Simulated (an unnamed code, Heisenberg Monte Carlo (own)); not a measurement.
# From J_ij to an ordering temperature, by hand: MnSb

Given the computed couplings of MnSb, work out by hand what they imply, and check the program's own numbers.

Program: the unnamed code. Level of theory: PBEsol; plane-wave spin-polarised DFT, collinear, PAW, exchange couplings from one run's states; PAW set soft_1. Results are calculated unless marked as measured.

The database entry behind the starting cell differs from later determinations by our own check (a about 0.5 % long), so it need not match the best structure at ambient conditions.

In doubt: couplings from runs with rigid moments are approximate, which bears on exchange couplings and what follows from them.

## Step 1: Set-up

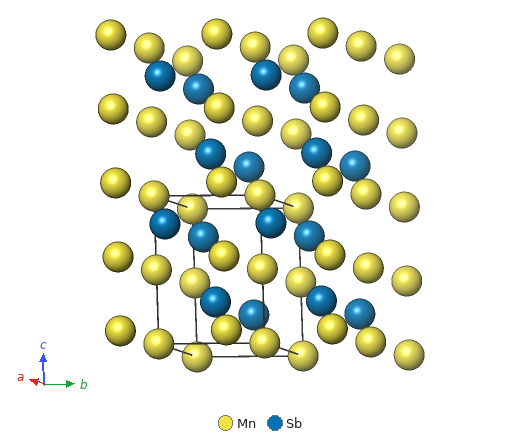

The starting structure, seen from a free direction (manganese yellow, antimony blue). 2×2×2 cells are drawn. Some periodic images of atoms are drawn too.

## Step 2: Given

File input.yaml:

```yaml
crystal:
  lattice:
    - [4.15, 0.0, 0.0]
    - [-2.075, 3.5940054257, 0.0]
    - [0.0, 0.0, 5.78]
  atoms:
    - { symbol: Mn, position: [0.0, 0.0, 0.0], spin: 3.4 }
    - { symbol: Mn, position: [0.0, 0.0, 0.5], spin: 3.4 }
    - { symbol: Sb, position: [0.3333333333, 0.6666666667, 0.25] }
    - { symbol: Sb, position: [0.6666666667, 0.3333333333, 0.75] }
magnetization:
  spin_polarized: true
kpoints:
  mp_grid: { grid: [12, 12, 8] }
  band_path:
    path:
      - [0.0, 0.0, 0.0]
      - [0.5, 0.0, 0.0]
      - [0.3333333333, 0.3333333333, 0.0]
      - [0.0, 0.0, 0.0]
      - [0.0, 0.0, 0.5]
      - [0.5, 0.0, 0.5]
      - [0.3333333333, 0.3333333333, 0.5]
    npoints: 11
hamiltonian:
  xc: pbesol
  pseudopotentials: { kind: paw, paw: { folder: soft_1 }, xc_functional: pbe }
scf:
  occupations: { method: fermi_dirac, width: 0.1 }
  lower_state_search: "off"
output:
  write_bands: true
  eigenstates:
    nscf_kmesh: { grid: [12, 12, 8] }
    top_band: c60
    exchange_couplings: { magnetic: [{ species: Mn }] }
checkpoint:
  read: ground.run
```

On the command line:

```sh
dft run input.yaml --threads 4 --pin off --max-ram 8192MiB --backend cpu --events-out ev --progress --plain --runs-dir out
```

Numbers of over 12 decimals in the logs are rounded to 6 here.

Output:

```text
[...]
k-point 0 ↑: bands = [... 26 lower, 9.4455, 9.4455, 10.1801, 10.1801, 11.5254, 12.4766, 12.4766, 14.2772, ... 7 higher]
  k-point 1 ↑: bands = [... 26 lower, 9.3934, 9.3934, 10.0939, 10.0939, 11.4462, 12.6122, 12.6122, 14.1039, ... 7 higher]
  k-point 2 ↑: bands = [... 26 lower, 9.2472, 9.2472, 9.9026, 9.9026, 11.2667, 12.9464, 12.9464, 13.1402, ... 7 higher]
  k-point 94 ↓: bands = [... 26 lower, 12.4963, 12.4963, 12.6839, 12.6839, 13.1261, 13.1261, 13.3809, 13.3809, ... 7 higher]
[key lines of the parts left out:]
SCF converged after 2 iterations
Magnetization: 6.6869 μB (33.3434 up, 26.6566 down)
Free energy (F): -20553.533421 eV
Fermi energy:    12.014188 eV
```

Elapsed: 22 min, on 4 threads of Arm Neoverse V1, shared host; peak memory 3.1 GiB.

This run about the ferromagnetic state, at constrained moments, gave the couplings below. The convention is E = −Σ J_ij e_i·e_j over ordered pairs of unit vectors, so every pair counts twice and J > 0 favours parallel moments. The Mn atoms that carry the moments see the same couplings, so one of them stands for all; s is +1 for neighbours whose moment is parallel in this state and −1 for opposed ones.

```
distance (Å)  neighbours z   s  J (meV)
        2.89             2  +1     15.5
        4.15             6  +1     5.55
        5.06            12  +1  -0.0846
        5.78             2  +1    -4.62
        7.12            12  +1    0.286
        7.19             6  +1   -0.764
        7.75            12  +1     1.71
        8.30             6  +1    0.253
        8.67             2  +1   -0.839
        8.79            12  +1   -0.398
        9.22             6  +1    0.777
        9.22             6  +1      1.4
        9.61            12  +1  -0.0985
       10.11            12  +1    0.222
```

Shells beyond 10.11 Å are left out: from this cut on the running sum stays, over the next shells, within 2.5 % of the sum out to 11.4 Å, so closeness to the program's value is partly built in; the exercise shows the formula.

## Step 3: Mean-field temperature

In mean field each spin sees h = 2 J₀ m along its own direction, with J₀ = Σ z s J (the 2 comes from counting each pair twice). For classical unit spins m = coth x − 1/x with x = h/k_BT, which is x/3 for small x, so order sets in at k_BT = 2 J₀/3.

| distance (Å) | z × s × J | term (meV) | running J₀ (meV) | 2 J₀/3k_B (K) |
| --- | --- | --- | --- | --- |
| 2.89 | 2 × (+1) × (15.5) | 31 | 31 | 240 |
| 4.15 | 6 × (+1) × (5.55) | 33.3 | 64.3 | 497 |
| 5.06 | 12 × (+1) × (-0.0846) | -1.02 | 63.3 | 490 |
| 5.78 | 2 × (+1) × (-4.62) | -9.24 | 54.0 | 418 |
| 7.12 | 12 × (+1) × (0.286) | 3.43 | 57.5 | 445 |
| 7.19 | 6 × (+1) × (-0.764) | -4.58 | 52.9 | 409 |
| 7.75 | 12 × (+1) × (1.71) | 20.5 | 73.4 | 568 |
| 8.30 | 6 × (+1) × (0.253) | 1.52 | 74.9 | 580 |
| 8.67 | 2 × (+1) × (-0.839) | -1.68 | 73.3 | 567 |
| 8.79 | 12 × (+1) × (-0.398) | -4.78 | 68.5 | 530 |
| 9.22 | 6 × (+1) × (0.777) | 4.66 | 73.1 | 566 |
| 9.22 | 6 × (+1) × (1.4) | 8.40 | 81.5 | 631 |
| 9.61 | 12 × (+1) × (-0.0985) | -1.18 | 80.4 | 622 |
| 10.11 | 12 × (+1) × (0.222) | 2.66 | 83.0 | 642 |

With k_B = 0.08617 meV/K: T = 2 × 83.02 / (3 × 0.08617) = 642 K. The program, summing all shells, gives 634 K.

## Step 4: A check against total energies

The energy of a collinear order is −Σ z s J a spin, with the signs s of that order. Summed by program over every pair out to 11.4 Å, against the free energies of self-consistent runs at a smearing of 0.1 eV (meV a magnetic atom, above «ferro ++»; q in fractions of the reciprocal vectors of the smallest cell):

| typed order | from the couplings | self-consistent | largest moment (μB) |
| --- | --- | --- | --- |
| antiferro q=(0,0,1/2) +−+− | 62.6 | 42.0 | 3.35 |
| antiferro q=(0,1/2,0) +−−+ | 122 | 98.1 | 3.39 |
| antiferro +− | 85.5 | 101 | 3.35 |
| antiferro q=(0,1/2,1/2) +−+− | 79.2 | 107 | 3.31 |

## Step 5: Outcome

- J₀ from the table: 83.0 meV
- mean-field temperature by hand: 642 K
- mean-field temperature of the program: 634 K

What this shows: The table gives J₀ = 83.0 meV and a mean-field temperature of 642 K, 1.3 % from the program's value. Summed by distance, the neighbours at 4.15 Å support the order most, with 33.3 meV. The negative terms, 6 of 14, work against the order and lower J₀ by 22.5 meV together. The couplings miss the energies of the other orders by up to 49 %; leaving out the last 1 Å of pairs moves the sums by up to 0.243 meV. Fluctuations lower the estimate: 517 K by Tyablikov, 489 K by Monte Carlo (own code), smoothed heat-capacity peak and 549 K by its susceptibility peak, against 634 K in mean field.

**Limits.** In sibling runs with other settings (the kind of rotation and strain; 7 of 7 at rigid moments) the mean-field temperature, where this order stays the lowest by its couplings, runs from 583 to 660 K; it is not, or not firmly, in 1 (isotropic strain -4 %). This exercise is set only for crystals whose listed pairs give the program's mean-field value within 4 %, so that agreement is no test of the method. Temperatures are for classical spins of fixed length. The cell is a database entry; whether it is the phase that this substance takes at low temperature was not checked, so the results belong to this structure alone. The program's own search for lower states was off in the run that this rests on.

[Logs and program files are shortened in this print: banners, set-up blocks, solver, clock and traceback lines can be left out without a mark of their own.]

[Logs are printed without paths, hosts, clocks, repeated set-up lines and the standing remarks that a program may print on its own settings, such as how far it seeks lower states.]

[Hosts, paths, dates, database ids (printed as entryN), source tags and the programs' standing remarks are cut or masked in the printed files.]

[Where a cell is said to come from a database of computed structures, the database is the Materials Project.]
